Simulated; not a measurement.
# AlAsH (quartet): PBE, r2SCAN, PBE0, B3LYP, r2SCAN0 over vertical spin and charge gaps and displaced geometries, cc-pVDZ, part 2 of 3

Gaussian basis; cc-pVDZ, all electrons in the functionals. The steps go on from the part before.

## (15) r2SCAN, displaced geometry v2

File in.yaml:

```yaml
crystal:
  periodic: [false, false, false]
  atoms:
    - {symbol: Al, position_ang: [0.120896, -0.123342, 1.797254]}
    - {symbol: As, position_ang: [-0.043978, 0.027124, -0.681516]}
    - {symbol: H, position_ang: [0.032643, 1.285584, 2.547371]}
basis:
  gaussian: {orbitals: cc-pVDZ}
magnetization: {spin_polarized: true, initial_magnetization: 3}
hamiltonian: {xc: {name: r2SCAN}}
output: {forces: true}
```

Run with:

```bash
$ dft run in.yaml --threads 1 --pin off --events-out ev --progress --plain --max-ram 2393MiB
```

The log of the run:

```text
Functional definition: r2SCAN
  name "r2SCAN"
  cite "Furness, Kaplan, Ning, Perdew & Sun, J. Phys. Chem. Lett. 11, 8208 (2020) doi:10.1021/acs.jpclett.0c02405"
  cite "Furness, Kaplan, Ning, Perdew & Sun, J. Phys. Chem. Lett. 11, 9248 (2020) doi:10.1021/acs.jpclett.0c03077"
  parent r2scan
  parameter k0 = 0.174
  parameter k1 = 0.065
  parameter a1 = 4.9479
  exchange = r2scan_x(k0 = k0, k1 = k1, a1 = a1)
  correlation = r2scan_c
553 factors; integrals over basis functions are off by at most 1.0e-3 eV
mean field evaluation 1: about -67449.8735 eV, gradient 7.0e0 eV
mean field evaluation 2: about -67450.2003 eV, gradient 4.3e0 eV
mean field evaluation 4: about -67450.4234 eV, gradient 4.2e-1 eV
mean field evaluation 8: about -67450.4237 eV, gradient 7.8e-3 eV
mean field evaluation 16: about -67450.4237 eV, gradient 1.0e-5 eV
mean field -67450.42371066 eV, -2478.7573518275 hartree, gradient 1.0e-5 eV, S^2 3.758228; 0 other end points of the search recorded, 0 dependent functions left out
the calculation of the forces begins
reference -67450.42372318 eV, -2478.7573522875 hartree; 25, 22 occupied and 25, 28 virtual orbitals, 553 factors
Total energy: -67450.42372318 eV, -2478.7573522875 hartree
Atom 0 at     0.120896    -0.123342     1.797254 Å, force     0.029735    -0.303890     0.014348 eV/Å
Atom 1 at    -0.043978     0.027124    -0.681516 Å, force    -0.010971     0.016573    -0.154679 eV/Å
Atom 2 at     0.032643     1.285584     2.547371 Å, force    -0.018765     0.287317     0.140331 eV/Å
Dipole moment:     0.014929    -0.099688     0.089879 e Å
```

Wall time 2.1 s (1 thread of Intel Xeon 6975P-C, shared host).

From the report: ⟨S²⟩ of the determinant 3.758 (pure quartet: 3.75).

From charge 0, quartet: +0.1 kcal/mol.

## (16) PBE0, charge 0, quartet

File in.yaml:

```yaml
crystal:
  periodic: [false, false, false]
  atoms:
    - {symbol: Al, position_ang: [0.000000, -0.117481, 1.805728]}
    - {symbol: As, position_ang: [0.000000, 0.024611, -0.684636]}
    - {symbol: H, position_ang: [0.000000, 1.315495, 2.552431]}
basis:
  gaussian: {orbitals: cc-pVDZ}
magnetization: {spin_polarized: true, initial_magnetization: 3}
hamiltonian: {xc: {name: PBE0}}
output: {orbitals: {seedname: orbitals}}
```

Same command.

The log of the run, shortened:

```text
Functional definition: PBE0
  name "PBE0"
  cite "Adamo & Barone, J. Chem. Phys. 110, 6158 (1999) doi:10.1063/1.478522"
  cite "Perdew, Burke & Ernzerhof, Phys. Rev. Lett. 77, 3865 (1996) doi:10.1103/PhysRevLett.77.3865"
  parent pbe
[...]
553 factors; integrals over basis functions are off by at most 1.0e-3 eV
[...]
mean field -67440.99922946 eV, -2478.4110085313 hartree, gradient 7.6e-5 eV, S^2 3.756606; 1 other end points of the search recorded, 0 dependent functions left out
reference -67440.99925382 eV, -2478.4110094266 hartree; 25, 22 occupied and 25, 28 virtual orbitals, 553 factors
Total energy: -67440.99925382 eV, -2478.4110094266 hartree
```

Run time: 1.4 s. Hardware: 1 thread of Intel Xeon 6975P-C, shared host.

From the report: ⟨S²⟩ of the determinant 3.757 (pure quartet: 3.75).

Orbitals, density, ELF and potential are computed afterwards from the orbital file.

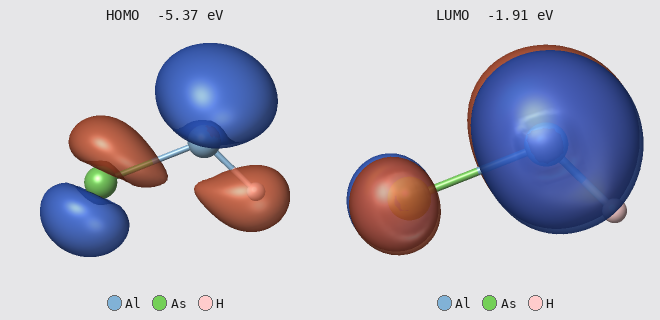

Frontier orbitals at PBE0/cc-pVDZ (alpha spin); each surface holds 70 % of the orbital's density, blue and red mark the sign.

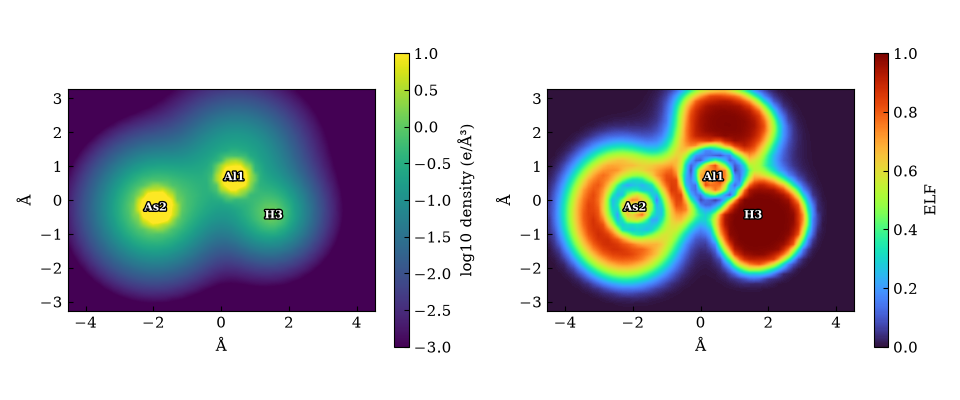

Density (left) and ELF (right) in a plane through or near 3 of the atoms.

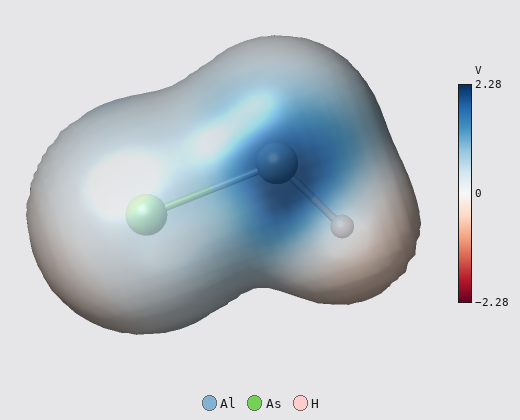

Electrostatic potential on the surface of density 0.002 e/bohr³; red is low, blue high. It runs from -0.44 to 2.28 V.

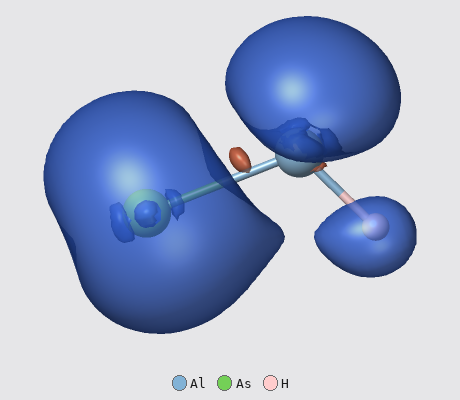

Spin density at ±0.02 e/Å³ (alpha excess blue, beta excess red).

## (17) PBE0, charge 0, doublet

Changes to in.yaml since step 16:

```diff
@@ -8,4 +8,4 @@
   gaussian: {orbitals: cc-pVDZ}
-magnetization: {spin_polarized: true, initial_magnetization: 3}
+magnetization: {spin_polarized: true, initial_magnetization: 1}
 hamiltonian: {xc: {name: PBE0}}
-output: {orbitals: {seedname: orbitals}}
+output: {forces: true, orbitals: {seedname: orbitals}}
```

Same command.

The log of the run:

```text
Functional definition: PBE0
  name "PBE0"
  cite "Adamo & Barone, J. Chem. Phys. 110, 6158 (1999) doi:10.1063/1.478522"
  cite "Perdew, Burke & Ernzerhof, Phys. Rev. Lett. 77, 3865 (1996) doi:10.1103/PhysRevLett.77.3865"
  parent pbe
  parameter a = 0.25
  parameter kappa = 0.804
  parameter beta = 0.06672455060314922
  exchange = (1 - a)*pbe_x(kappa = kappa, mu = beta*pi^2/3) + a*exact_x
  correlation = pbe_c(beta = beta)
553 factors; integrals over basis functions are off by at most 1.0e-3 eV
mean field evaluation 1: about -67439.3601 eV, gradient 1.1e1 eV
mean field evaluation 2: about -67428.4791 eV, gradient 3.4e1 eV
mean field evaluation 4: about -67440.7430 eV, gradient 1.5e0 eV
mean field evaluation 8: about -67440.7827 eV, gradient 1.1e-1 eV
mean field evaluation 16: about -67440.7837 eV, gradient 1.7e-2 eV
mean field evaluation 32: about -67440.7839 eV, gradient 1.6e-4 eV
mean field evaluation 64: about -67441.1713 eV, gradient 6.4e-1 eV
mean field evaluation 96: about -67440.3484 eV, gradient 4.1e0 eV
mean field evaluation 128: about -67440.9617 eV, gradient 2.0e-1 eV
mean field evaluation 160: about -67440.9500 eV, gradient 5.5e-1 eV
mean field -67441.18264138 eV, -2478.4177487951 hartree, gradient 1.1e-6 eV, S^2 1.463395; 12 other end points of the search recorded, 0 dependent functions left out
the calculation of the forces begins
reference -67441.18266480 eV, -2478.4177496559 hartree; 24, 23 occupied and 26, 27 virtual orbitals, 553 factors
Total energy: -67441.18266480 eV, -2478.4177496559 hartree
Atom 0 at     0.000000    -0.117481     1.805728 Å, force    -0.000000     0.395331    -1.020511 eV/Å
Atom 1 at     0.000000     0.024611    -0.684636 Å, force    -0.000000    -0.224370     0.798880 eV/Å
Atom 2 at     0.000000     1.315495     2.552431 Å, force     0.000000    -0.170960     0.221631 eV/Å
Dipole moment:    -0.000000    -0.075039     0.252122 e Å
```

Wall time 10 s (1 thread of Intel Xeon 6975P-C, shared host).

From the report: ⟨S²⟩ of the determinant 1.463 (pure doublet: 0.75). The determinant is far from a pure spin state, so its energy mixes those of several spin states (harmless only where they are near-degenerate, as at dissociation).

From charge 0, quartet: -4.2 kcal/mol.

## (18) PBE0, charge 0, sextet

Changes to in.yaml since step 17:

```diff
@@ -8,3 +8,3 @@
   gaussian: {orbitals: cc-pVDZ}
-magnetization: {spin_polarized: true, initial_magnetization: 1}
+magnetization: {spin_polarized: true, initial_magnetization: 5}
 hamiltonian: {xc: {name: PBE0}}
```

The command is unchanged.

The log of the run:

```text
Functional definition: PBE0
  name "PBE0"
  cite "Adamo & Barone, J. Chem. Phys. 110, 6158 (1999) doi:10.1063/1.478522"
  cite "Perdew, Burke & Ernzerhof, Phys. Rev. Lett. 77, 3865 (1996) doi:10.1103/PhysRevLett.77.3865"
  parent pbe
  parameter a = 0.25
  parameter kappa = 0.804
  parameter beta = 0.06672455060314922
  exchange = (1 - a)*pbe_x(kappa = kappa, mu = beta*pi^2/3) + a*exact_x
  correlation = pbe_c(beta = beta)
553 factors; integrals over basis functions are off by at most 1.0e-3 eV
mean field evaluation 1: about -67437.0521 eV, gradient 6.6e0 eV
mean field evaluation 2: about -67436.8634 eV, gradient 7.8e0 eV
mean field evaluation 4: about -67437.6278 eV, gradient 7.7e-1 eV
mean field evaluation 8: about -67437.6554 eV, gradient 5.3e-2 eV
mean field evaluation 16: about -67437.6555 eV, gradient 7.0e-5 eV
mean field -67437.65547299 eV, -2478.2881277478 hartree, gradient 7.0e-5 eV, S^2 8.754163; 0 other end points of the search recorded, 0 dependent functions left out
the calculation of the forces begins
reference -67437.65549932 eV, -2478.2881287152 hartree; 26, 21 occupied and 24, 29 virtual orbitals, 553 factors
Total energy: -67437.65549932 eV, -2478.2881287152 hartree
Atom 0 at     0.000000    -0.117481     1.805728 Å, force     0.000000    -0.966638     2.178381 eV/Å
Atom 1 at     0.000000     0.024611    -0.684636 Å, force    -0.000000     0.435678    -1.884789 eV/Å
Atom 2 at     0.000000     1.315495     2.552431 Å, force    -0.000000     0.530960    -0.293592 eV/Å
Dipole moment:    -0.000000     0.054909    -0.645719 e Å
```

Run time: 1.4 s. Hardware: 1 thread of Intel Xeon 6975P-C, shared host.

From the report: ⟨S²⟩ of the determinant 8.754 (pure sextet: 8.75).

From charge 0, quartet: +77.1 kcal/mol.

## (19) PBE0, charge 1, triplet

Changes to in.yaml since step 18:

```diff
@@ -8,3 +8,4 @@
   gaussian: {orbitals: cc-pVDZ}
-magnetization: {spin_polarized: true, initial_magnetization: 5}
+total_charge: 1
+magnetization: {spin_polarized: true, initial_magnetization: 2}
 hamiltonian: {xc: {name: PBE0}}
```

Same command.

The log of the run:

```text
Functional definition: PBE0
  name "PBE0"
  cite "Adamo & Barone, J. Chem. Phys. 110, 6158 (1999) doi:10.1063/1.478522"
  cite "Perdew, Burke & Ernzerhof, Phys. Rev. Lett. 77, 3865 (1996) doi:10.1103/PhysRevLett.77.3865"
  parent pbe
  parameter a = 0.25
  parameter kappa = 0.804
  parameter beta = 0.06672455060314922
  exchange = (1 - a)*pbe_x(kappa = kappa, mu = beta*pi^2/3) + a*exact_x
  correlation = pbe_c(beta = beta)
553 factors; integrals over basis functions are off by at most 1.0e-3 eV
mean field evaluation 1: about -67432.1277 eV, gradient 1.1e1 eV
mean field evaluation 2: about -67430.3616 eV, gradient 1.8e1 eV
mean field evaluation 4: about -67433.5639 eV, gradient 7.8e-1 eV
mean field evaluation 8: about -67433.5872 eV, gradient 1.0e-1 eV
mean field evaluation 16: about -67433.5887 eV, gradient 2.7e-3 eV
mean field evaluation 32: about -67433.3903 eV, gradient 1.3e0 eV
mean field -67433.58866523 eV, -2478.1386753190 hartree, gradient 3.5e-5 eV, S^2 2.029476; 2 other end points of the search recorded, 0 dependent functions left out
the calculation of the forces begins
reference -67433.58869111 eV, -2478.1386762704 hartree; 24, 22 occupied and 26, 28 virtual orbitals, 553 factors
Total energy: -67433.58869111 eV, -2478.1386762704 hartree
Atom 0 at     0.000000    -0.117481     1.805728 Å, force    -0.000000     1.085812    -0.968496 eV/Å
Atom 1 at     0.000000     0.024611    -0.684636 Å, force    -0.000000    -0.489108     0.476676 eV/Å
Atom 2 at     0.000000     1.315495     2.552431 Å, force     0.000000    -0.596704     0.491820 eV/Å
Dipole moment:    -0.000000    -0.294131     1.119509 e Å
```

Run time: 1.9 s. Hardware: 1 thread of Intel Xeon 6975P-C, shared host.

From the report: ⟨S²⟩ of the determinant 2.029 (pure triplet: 2.00).

From charge 0, quartet: +170.9 kcal/mol.

## (20) PBE0, charge 1, quintet

Changes to in.yaml since step 19:

```diff
@@ -9,4 +9,4 @@
 total_charge: 1
-magnetization: {spin_polarized: true, initial_magnetization: 2}
+magnetization: {spin_polarized: true, initial_magnetization: 4}
 hamiltonian: {xc: {name: PBE0}}
-output: {forces: true, orbitals: {seedname: orbitals}}
+output: {orbitals: {seedname: orbitals}}
```

Same command.

The log of the run, shortened:

```text
Functional definition: PBE0
  name "PBE0"
  cite "Adamo & Barone, J. Chem. Phys. 110, 6158 (1999) doi:10.1063/1.478522"
  cite "Perdew, Burke & Ernzerhof, Phys. Rev. Lett. 77, 3865 (1996) doi:10.1103/PhysRevLett.77.3865"
  parent pbe
[...]
553 factors; integrals over basis functions are off by at most 1.0e-3 eV
[...]
mean field -67431.97679007 eV, -2478.0794399995 hartree, gradient 3.6e-5 eV, S^2 6.008650; 0 other end points of the search recorded, 0 dependent functions left out
reference -67431.97681715 eV, -2478.0794409948 hartree; 25, 21 occupied and 25, 29 virtual orbitals, 553 factors
Total energy: -67431.97681715 eV, -2478.0794409948 hartree
```

It took 1.2 s on 1 thread of Intel Xeon 6975P-C, shared host.

From the report: ⟨S²⟩ of the determinant 6.009 (pure quintet: 6.00).

From charge 0, quartet: +208.1 kcal/mol.

## (21) PBE0, displaced geometry v1

File in.yaml:

```yaml
crystal:
  periodic: [false, false, false]
  atoms:
    - {symbol: Al, position_ang: [0.000145, -0.106152, 1.814374]}
    - {symbol: As, position_ang: [-0.000688, 0.019798, -0.687143]}
    - {symbol: H, position_ang: [0.047276, 1.369992, 2.507311]}
basis:
  gaussian: {orbitals: cc-pVDZ}
magnetization: {spin_polarized: true, initial_magnetization: 3}
hamiltonian: {xc: {name: PBE0}}
output: {forces: true, orbitals: {seedname: orbitals}}
```

The command is unchanged.

The log of the run:

```text
Functional definition: PBE0
  name "PBE0"
  cite "Adamo & Barone, J. Chem. Phys. 110, 6158 (1999) doi:10.1063/1.478522"
  cite "Perdew, Burke & Ernzerhof, Phys. Rev. Lett. 77, 3865 (1996) doi:10.1103/PhysRevLett.77.3865"
  parent pbe
  parameter a = 0.25
  parameter kappa = 0.804
  parameter beta = 0.06672455060314922
  exchange = (1 - a)*pbe_x(kappa = kappa, mu = beta*pi^2/3) + a*exact_x
  correlation = pbe_c(beta = beta)
553 factors; integrals over basis functions are off by at most 1.0e-3 eV
mean field evaluation 1: about -67440.5334 eV, gradient 6.1e0 eV
mean field evaluation 2: about -67440.8904 eV, gradient 2.7e0 eV
mean field evaluation 4: about -67440.9813 eV, gradient 5.6e-1 eV
mean field evaluation 8: about -67440.9999 eV, gradient 5.7e-2 eV
mean field evaluation 16: about -67441.0001 eV, gradient 2.3e-4 eV
mean field -67441.00006411 eV, -2478.4110392043 hartree, gradient 3.9e-5 eV, S^2 3.756954; 2 other end points of the search recorded, 0 dependent functions left out
the calculation of the forces begins
reference -67441.00008846 eV, -2478.4110400991 hartree; 25, 22 occupied and 25, 28 virtual orbitals, 553 factors
Total energy: -67441.00008846 eV, -2478.4110400991 hartree
Atom 0 at     0.000145    -0.106152     1.814374 Å, force     0.001910     0.059722     0.029709 eV/Å
Atom 1 at    -0.000688     0.019798    -0.687143 Å, force    -0.000794    -0.022261    -0.054504 eV/Å
Atom 2 at     0.047276     1.369992     2.507311 Å, force    -0.001116    -0.037461     0.024795 eV/Å
Dipole moment:    -0.003391    -0.114515     0.085994 e Å
```

It took 1.7 s on 1 thread of Intel Xeon 6975P-C, shared host.

From the report: ⟨S²⟩ of the determinant 3.757 (pure quartet: 3.75).

From charge 0, quartet: 0.0 kcal/mol.

Orbitals, density, ELF and potential are computed afterwards from the orbital file.

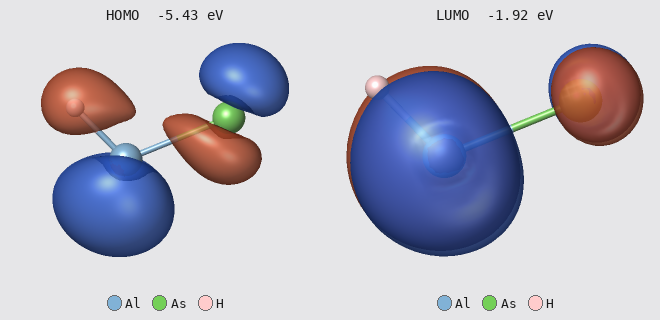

PBE0/cc-pVDZ orbitals (alpha spin) near the gap, drawn at the value that encloses 70 % of each; the two colours are the two signs.

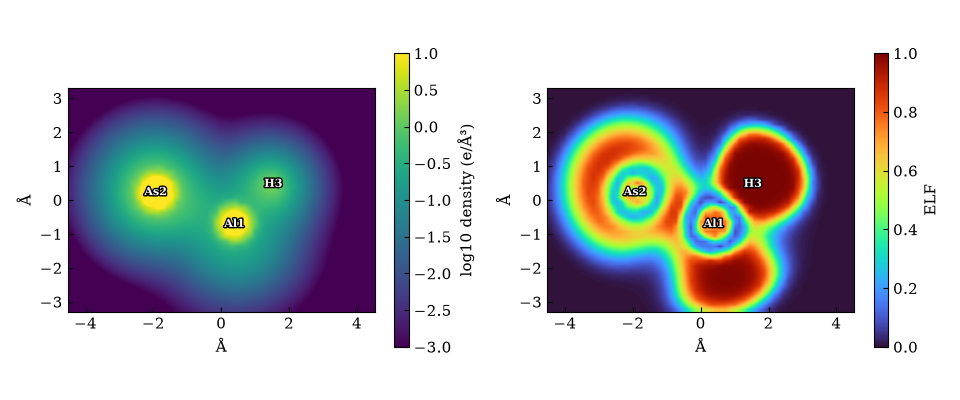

Density (left) and ELF (right) in a plane through or near 3 of the atoms.

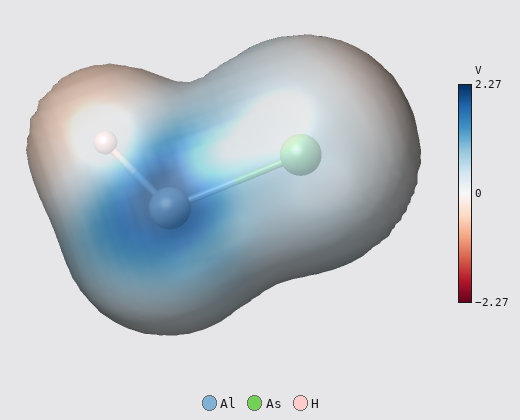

The potential that a unit positive charge feels on the 0.002 e/bohr³ surface, from -0.47 to 2.27 V.

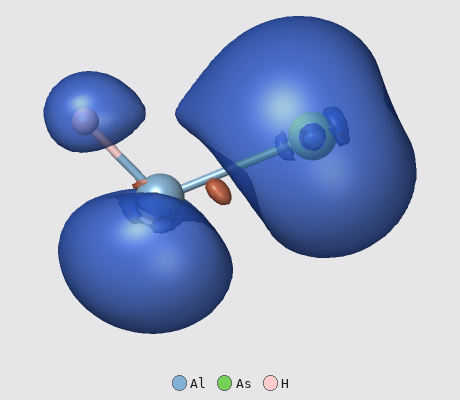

Spin density at ±0.02 e/Å³ (alpha excess blue, beta excess red).

## (22) PBE0, displaced geometry v2

File in.yaml:

```yaml
crystal:
  periodic: [false, false, false]
  atoms:
    - {symbol: Al, position_ang: [0.120896, -0.123342, 1.797254]}
    - {symbol: As, position_ang: [-0.043978, 0.027124, -0.681516]}
    - {symbol: H, position_ang: [0.032643, 1.285584, 2.547371]}
basis:
  gaussian: {orbitals: cc-pVDZ}
magnetization: {spin_polarized: true, initial_magnetization: 3}
hamiltonian: {xc: {name: PBE0}}
output: {forces: true, orbitals: {seedname: orbitals}}
```

Launched as before.

The log of the run:

```text
Functional definition: PBE0
  name "PBE0"
  cite "Adamo & Barone, J. Chem. Phys. 110, 6158 (1999) doi:10.1063/1.478522"
  cite "Perdew, Burke & Ernzerhof, Phys. Rev. Lett. 77, 3865 (1996) doi:10.1103/PhysRevLett.77.3865"
  parent pbe
  parameter a = 0.25
  parameter kappa = 0.804
  parameter beta = 0.06672455060314922
  exchange = (1 - a)*pbe_x(kappa = kappa, mu = beta*pi^2/3) + a*exact_x
  correlation = pbe_c(beta = beta)
553 factors; integrals over basis functions are off by at most 1.0e-3 eV
mean field evaluation 1: about -67440.5349 eV, gradient 6.0e0 eV
mean field evaluation 2: about -67440.8929 eV, gradient 2.6e0 eV
mean field evaluation 4: about -67440.9756 eV, gradient 5.6e-1 eV
mean field evaluation 8: about -67440.9940 eV, gradient 6.5e-2 eV
mean field evaluation 16: about -67440.9942 eV, gradient 2.3e-4 eV
mean field -67440.99418216 eV, -2478.4108230466 hartree, gradient 7.3e-5 eV, S^2 3.756452; 2 other end points of the search recorded, 0 dependent functions left out
the calculation of the forces begins
reference -67440.99420653 eV, -2478.4108239423 hartree; 25, 22 occupied and 25, 28 virtual orbitals, 553 factors
Total energy: -67440.99420653 eV, -2478.4108239423 hartree
Atom 0 at     0.120896    -0.123342     1.797254 Å, force     0.030444    -0.318918     0.002509 eV/Å
Atom 1 at    -0.043978     0.027124    -0.681516 Å, force    -0.011061     0.010803    -0.165193 eV/Å
Atom 2 at     0.032643     1.285584     2.547371 Å, force    -0.019382     0.308115     0.162685 eV/Å
Dipole moment:     0.013767    -0.093737     0.080063 e Å
```

Wall time 1.8 s (1 thread of Intel Xeon 6975P-C, shared host).

From the report: ⟨S²⟩ of the determinant 3.756 (pure quartet: 3.75).

From charge 0, quartet: +0.1 kcal/mol.

## (23) B3LYP, charge 0, quartet

File in.yaml:

```yaml
crystal:
  periodic: [false, false, false]
  atoms:
    - {symbol: Al, position_ang: [0.000000, -0.117481, 1.805728]}
    - {symbol: As, position_ang: [0.000000, 0.024611, -0.684636]}
    - {symbol: H, position_ang: [0.000000, 1.315495, 2.552431]}
basis:
  gaussian: {orbitals: cc-pVDZ}
magnetization: {spin_polarized: true, initial_magnetization: 3}
hamiltonian: {xc: {name: B3LYP}}
```

Same command.

The log of the run, shortened:

```text
Functional definition: B3LYP
  name "B3LYP"
  cite "Stephens, Devlin, Chabalowski & Frisch, J. Phys. Chem. 98, 11623 (1994) doi:10.1021/j100096a001"
  cite "Becke, Phys. Rev. A 38, 3098 (1988) doi:10.1103/PhysRevA.38.3098"
  cite "Lee, Yang & Parr, Phys. Rev. B 37, 785 (1988) doi:10.1103/PhysRevB.37.785"
  cite "Vosko, Wilk & Nusair, Can. J. Phys. 58, 1200 (1980) doi:10.1139/p80-159"
[...]
553 factors; integrals over basis functions are off by at most 1.0e-3 eV
[...]
mean field -67453.14695299 eV, -2478.8574291373 hartree, gradient 7.5e-5 eV, S^2 3.755143; 2 other end points of the search recorded, 0 dependent functions left out
reference -67453.14714991 eV, -2478.8574363740 hartree; 25, 22 occupied and 25, 28 virtual orbitals, 553 factors
Total energy: -67453.14714991 eV, -2478.8574363740 hartree
```

Run time: 1.4 s. Hardware: 1 thread of Intel Xeon 6975P-C, shared host.

From the report: ⟨S²⟩ of the determinant 3.755 (pure quartet: 3.75).

## (24) B3LYP, charge 0, doublet

Changes to in.yaml since step 23:

```diff
@@ -8,3 +8,3 @@
   gaussian: {orbitals: cc-pVDZ}
-magnetization: {spin_polarized: true, initial_magnetization: 3}
+magnetization: {spin_polarized: true, initial_magnetization: 1}
 hamiltonian: {xc: {name: B3LYP}}
```

The command is unchanged.

The log of the run, shortened:

```text
Functional definition: B3LYP
  name "B3LYP"
  cite "Stephens, Devlin, Chabalowski & Frisch, J. Phys. Chem. 98, 11623 (1994) doi:10.1021/j100096a001"
  cite "Becke, Phys. Rev. A 38, 3098 (1988) doi:10.1103/PhysRevA.38.3098"
  cite "Lee, Yang & Parr, Phys. Rev. B 37, 785 (1988) doi:10.1103/PhysRevB.37.785"
  cite "Vosko, Wilk & Nusair, Can. J. Phys. 58, 1200 (1980) doi:10.1139/p80-159"
[...]
553 factors; integrals over basis functions are off by at most 1.0e-3 eV
[...]
mean field -67453.39610196 eV, -2478.8665851929 hartree, gradient 5.3e-6 eV, S^2 1.356288; 13 other end points of the search recorded, 0 dependent functions left out
reference -67453.39629845 eV, -2478.8665924140 hartree; 24, 23 occupied and 26, 27 virtual orbitals, 553 factors
Total energy: -67453.39629845 eV, -2478.8665924140 hartree
```

It took 9 s on 1 thread of Intel Xeon 6975P-C, shared host.

From the report: ⟨S²⟩ of the determinant 1.356 (pure doublet: 0.75). The determinant is far from a pure spin state, so its energy mixes those of several spin states (harmless only where they are near-degenerate, as at dissociation).

From charge 0, quartet: -5.7 kcal/mol.

## (25) B3LYP, charge 0, sextet

Changes to in.yaml since step 24:

```diff
@@ -8,3 +8,3 @@
   gaussian: {orbitals: cc-pVDZ}
-magnetization: {spin_polarized: true, initial_magnetization: 1}
+magnetization: {spin_polarized: true, initial_magnetization: 5}
 hamiltonian: {xc: {name: B3LYP}}
```

Same command.

The log of the run, shortened:

```text
Functional definition: B3LYP
  name "B3LYP"
  cite "Stephens, Devlin, Chabalowski & Frisch, J. Phys. Chem. 98, 11623 (1994) doi:10.1021/j100096a001"
  cite "Becke, Phys. Rev. A 38, 3098 (1988) doi:10.1103/PhysRevA.38.3098"
  cite "Lee, Yang & Parr, Phys. Rev. B 37, 785 (1988) doi:10.1103/PhysRevB.37.785"
  cite "Vosko, Wilk & Nusair, Can. J. Phys. 58, 1200 (1980) doi:10.1139/p80-159"
[...]
553 factors; integrals over basis functions are off by at most 1.0e-3 eV
[...]
mean field -67449.57285359 eV, -2478.7260834068 hartree, gradient 1.3e-5 eV, S^2 8.754257; 0 other end points of the search recorded, 0 dependent functions left out
reference -67449.57305328 eV, -2478.7260907453 hartree; 26, 21 occupied and 24, 29 virtual orbitals, 553 factors
Total energy: -67449.57305328 eV, -2478.7260907453 hartree
```

Wall time 1.2 s (1 thread of Intel Xeon 6975P-C, shared host).

From the report: ⟨S²⟩ of the determinant 8.754 (pure sextet: 8.75).

From charge 0, quartet: +82.4 kcal/mol.

[end of part 2 of 3]
